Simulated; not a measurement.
# HfO2: single-point calculation

The run: single-point calculation of HfO2 (Fm-3m, 3 atoms in the cell). Method and program: DFT, r2SCAN, plane waves, PAW, no spin polarisation.

The structure derives from an entry of the Crystallography Open Database. The geometry comes from this level: r2SCAN. It belongs to a series of runs on one base structure; here: scf.mixing.preconditioner = kerker. Figures and captions count atoms from 1; the log counts them from 0 in places.

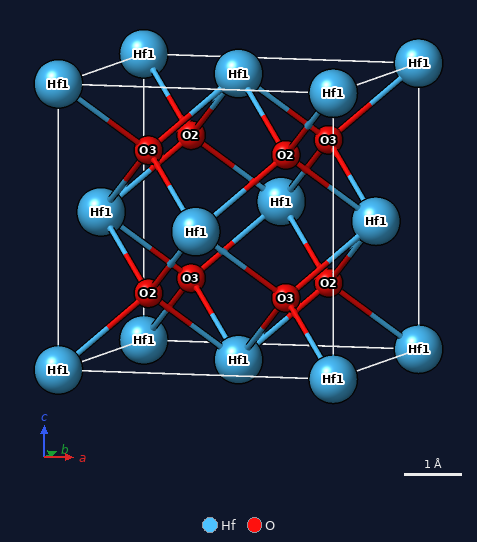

The structure (ball-and-stick view of the cell 4 times as large as that of the calculation, set on its symmetry axes, seen slightly off an axis; atoms are numbered from 1 in the order of the input). Near neighbours in the crystal (not all of them lie inside the picture): Hf has 8 O at 2.19 Å; O has 4 Hf at 2.19 Å.

**Key numbers**

- outcome: converged
- space group (tolerance 0.01 Å): Fm-3m (225)
- electrons treated: 38
- free energy: −16876.1906 eV
- Fermi energy: 15.835 eV
- gap on the k-point mesh: 4.30 eV
- pressure: 0.01 GPa
- largest force (length of the vector): under 0.001 eV/Å
- hardware: 4 threads of Arm Neoverse N1, 98 GiB of memory available, shared host
- wall time: 1.7 s (CPU time 5 s)
- peak memory: 0.39 GiB

**Remarks**

Settings chosen away from the usual ones: scf.mixing.preconditioner = kerker. Spin–orbit coupling is left out, which matters for Hf.

**Input**
```yaml
crystal:
  lattice:
    - [0.0, 2.5291823181, 2.5291823181]
    - [2.5291823181, 0.0, 2.5291823181]
    - [2.5291823181, 2.5291823181, 0.0]
  atoms:
    - { symbol: Hf, position: [0.0, 0.0, 0.0] }
    - { symbol: O, position: [0.25, 0.25, 0.25] }
    - { symbol: O, position: [0.75, 0.75, 0.75] }
kpoints:
  mp_grid: { grid: [6, 6, 6] }
hamiltonian:
  xc: r2scan
scf:
  occupations: { method: fixed }
  n_extra_bands: 4
  mixing: { preconditioner: kerker }
output:
  forces: true
  stress: true
  eigenvalues: true
```

Run as:
```bash
dft run input.yaml --threads 4 --pin off --max-ram 3686MiB --backend cpu --events-out ev --progress --plain --runs-dir out
```

**Output**
```
scf.n_extra_bands = 4 over 19 filled bands (N_el = 38.0): the run solves 23 bands
Engine: dft, aarch64-unknown-linux-gnu
Pseudopotentials: kind: paw
Pseudopotential: Hf, paw, valence charge 26, recommended cutoff 500 eV (meta_gga), Hf.paw
Pseudopotential: O, paw, valence charge 6, recommended cutoff 500 eV (meta_gga), O.paw
Functional definition: r2SCAN
  parameter k0 = 0.174
  parameter k1 = 0.065
  parameter a1 = 4.9479
  exchange = r2scan_x(k0 = k0, k1 = k1, a1 = a1)
  correlation = r2scan_c
Crystal: 3 atoms, lattice volume = 32.357 Å³
Basis set: ecut = 500 eV, 869 PW (Γ), exchange–correlation on 108×108×108 points (64 copies of the dense FFT grid, shifted against one another)
Bands: 23, of which v1, the nominal top of the filled ones, is band 19 counted from 1 (18 counted from 0)
Symmetry: 48 space group operations
Space group: Fm-3m (ITA 225), of the structure as read, at distance tolerance 3.2e-5 Å
k-points: 16 of 216
Non-local potential: Hf, projectors of the file, l = 0: 3, l = 1: 2, l = 2: 2, l = 3: 3
Non-local potential: O, projectors of the file, l = 0: 2, l = 1: 2, l = 2: 1
PAW form: soft (Blöchl's): semilocal exchange-correlation on the pseudo side does not see the compensation charge
PAW frozen core: Hf, regenerated for the run's functional (the file was generated under x = pbe(κ = 0.804, μ = 0.2195149727645171), c = pbe(β = 0.06672455060314922))
PAW frozen core: O, regenerated for the run's functional (the file was generated under x = pbe(κ = 0.804, μ = 0.2195149727645171), c = pbe(β = 0.06672455060314922))
PAW one-centre angular grid: Hf, 974 points (default); XC on 160 Gauss nodes
PAW one-centre angular grid: O, 302 points (default); XC on 160 Gauss nodes
Initial density: superposition of atomic densities (neutral atoms: chi_scale 0, normalization atom), corrected by the library's trained network
Initial wavefunctions: pseudopotential atomic-orbital guess
Functional: x = r2scan, c = r2scan; τ floored in thin density (d = 2e-4 eV/Å³)
SCF iter   1: F=—  HF=-16876.128677 eV  |F-HF|=—  |Δ(HF+E_count)|=         —  Δρ=1.18e-2  dr2=4.09e-2  dr2_τ=2.27e-1  ethr=1.77e-3  ⟨swp⟩=4.0  Hψ=1221  notcnv=0  defer=29
SCF iter   2: F=—  HF=-16876.191981 eV  |F-HF|=—  |Δ(HF+E_count)|=   6.33e-2  Δρ=6.69e-3  dr2=1.46e-2  dr2_τ=1.28e-3  ethr=1.08e-4  ⟨swp⟩=2.0  Hψ=832  notcnv=0  defer=32
SCF iter   3: F=—  HF=-16876.190609 eV  |F-HF|=—  |Δ(HF+E_count)|=   1.37e-3  Δρ=3.93e-3  dr2=2.97e-3  dr2_τ=5.08e-4  ethr=3.84e-5  ⟨swp⟩=2.6  Hψ=632  notcnv=0  defer=32
SCF iter   4: F=—  HF=-16876.190541 eV  |F-HF|=—  |Δ(HF+E_count)|=   6.80e-5  Δρ=1.27e-3  dr2=3.28e-4  dr2_τ=4.29e-5  ethr=7.82e-6  ⟨swp⟩=2.0  Hψ=606  notcnv=0  defer=32
SCF iter   5: F=—  HF=-16876.190570 eV  |F-HF|=—  |Δ(HF+E_count)|=   2.89e-5  Δρ=2.61e-4  dr2=1.69e-5  dr2_τ=1.55e-6  ethr=8.62e-7  ⟨swp⟩=2.0  Hψ=688  notcnv=0  defer=32
SCF iter   6: F=—  HF=-16876.190581 eV  |F-HF|=—  |Δ(HF+E_count)|=   1.05e-5  Δρ=9.22e-5  dr2=3.19e-6  dr2_τ=1.36e-7  ethr=4.46e-8  ⟨swp⟩=2.0  Hψ=672  notcnv=0
SCF iter   7: F=—  HF=-16876.190581 eV  |F-HF|=—  |Δ(HF+E_count)|=   2.90e-8  Δρ=2.68e-5  dr2=2.93e-7  dr2_τ=2.01e-8  ethr=8.40e-9  ⟨swp⟩=2.0  Hψ=600  notcnv=0
SCF iter   8: F=-16876.190581 eV  HF=-16876.190581 eV  |F-HF|=3.49e-9  |Δ(HF+E_count)|=   1.74e-8  Δρ=8.25e-6  dr2=2.32e-8  dr2_τ=1.54e-9  ethr=2.63e-10  ⟨swp⟩=5.8  Hψ=1665  notcnv=0
SCF 1 converged in 8 iterations: F = -16876.190581 eV  dr2 = 2.32e-8
  greatest PAW one-centre occupation: 0.999 electrons in one spin orbital (limit 2), on the Hf atom at site 0 (counted from 0), in its partial waves of l = 3
```

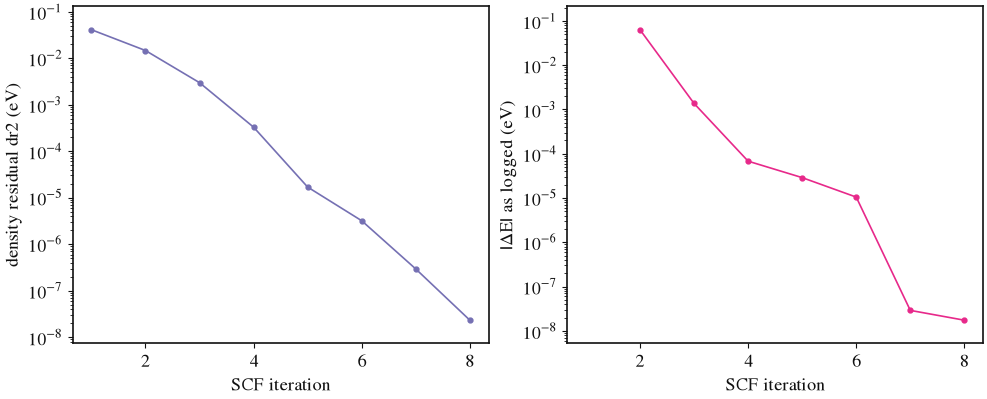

Convergence of the self-consistent field: density residual dr2 and size of the energy change against the SCF iteration. The residual falls at every step.

```
SCF converged after 8 iterations
Free energy (F): -16876.190581 eV
Harris-Foulkes:  -16876.190581 eV  (|F-HF|=3.49e-9)
Internal energy: -16876.190581 eV  (E = F + TS)
E sigma→0 (E₀):  -16876.190581 eV
Fermi energy:    15.835273 eV
--- Per-component energies (eV) ---
  E_band       = 30.844110
  E_kinetic    = 774.942768
  E_local      = -5718.031822  (includes V_loc(G=0)·N_el)
  E_nonlocal   = -1152.541366
  E_hartree    = 2626.691565
  E_xc         = -431.126954
  E_vxc        = -505.354997  (∫ρ·V_xc dr)
  E_paw        = -7271.106212  (= ΣΔE_a)
  E_vpaw       = 1350.911298  (= ΣTr[D̂ρ^β])
  E_aug_tail   = 0.002126  (compensation charges beyond the density's cutoff)
  E_vtau       = 27.533929  (kinetic-family band-sum trace: ∫τ·v_τ [+ j·A + Jᵃ·Aᵃ] dr)
  E_ewald      = -5705.278325
  E_core_change = 0.257640  (= ΣΔE_core)
  E_smearing   = -0.000000  (= −TS)
  E_closure    = 0.000000  (closes the sum)
  Σ components = -16876.190581   (vs F -16876.190581, Δ=0.00e0)
--- Forces (eV/Å), atoms counted from 1 ---
  atom   1  Hf    -0.00000000     0.00000000    -0.00000000
  atom   2  O      0.00000000     0.00000000     0.00000000
  atom   3  O      0.00000000    -0.00000000    -0.00000000
  max |Σ_I F_I| component: 2.60e-18 eV/Å
--- Stress (GPa, compression-positive) ---
        0.013193       0.000000       0.000000
       -0.000000       0.013193      -0.000000
       -0.000000      -0.000000       0.013193
  P = ⅓ Tr σ = 0.0132 GPa (0.132 kbar)
--- Band table (eV; the first three rows and the last of 16) ---
  k-point 0: bands = ["-46.7788", "-14.6238", "-14.6238", "-14.6238", "-3.9831", "-1.1219", "4.8528", "4.8528", "4.8528", "4.9234", "4.9234", "4.9234", "5.1119", "10.3072", "10.3072", "10.3072", "15.1872", "15.1872", "15.1872", "20.2557", "20.2557", "22.3050", "26.9489"]
  k-point 1: bands = ["-46.7750", "-14.7493", "-14.6369", "-14.6369", "-3.6245", "-1.3602", "4.8586", "4.8586", "4.8607", "4.9134", "4.9134", "4.9237", "5.0389", "10.5785", "10.5785", "11.0491", "14.4464", "14.7353", "14.7353", "20.6930", "20.6930", "23.2159", "25.8941"]
  k-point 2: bands = ["-46.7674", "-14.9850", "-14.6631", "-14.6631", "-2.9704", "-1.6904", "4.8649", "4.8649", "4.8814", "4.9019", "4.9019", "4.9242", "4.9474", "11.1279", "11.1279", "12.4205", "13.2513", "14.1142", "14.1142", "21.0465", "21.0465", "23.2419", "25.9649"]
  k-point 15: bands = ["-46.7585", "-15.0387", "-14.8502", "-14.7541", "-2.1505", "-1.9362", "4.8697", "4.8779", "4.8846", "4.8897", "4.8928", "4.9035", "4.9255", "9.8369", "11.3195", "12.6893", "13.6734", "14.3285", "15.6725", "20.7955", "21.7256", "23.2615", "23.9217"]
```

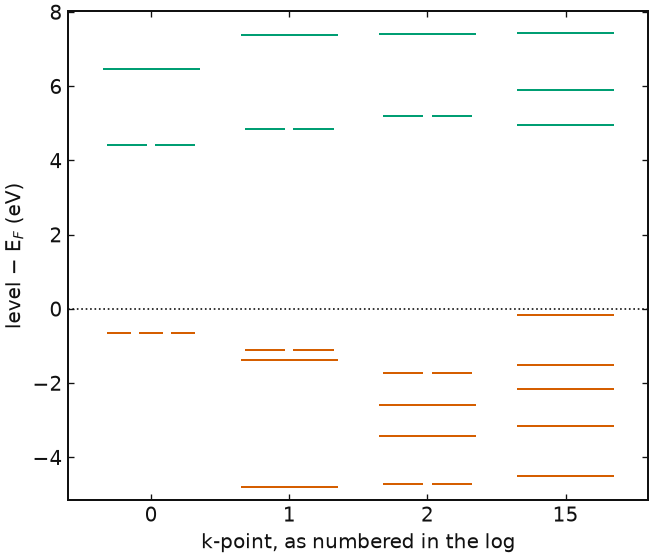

Kohn–Sham levels near the Fermi level (dotted) at the few k-points that the log prints; levels within 0.02 eV of each other stand side by side. Among these points the highest filled and lowest empty levels are 4.58 eV apart; the gap on the full mesh, 4.30 eV, has an edge at a point that isn't printed.
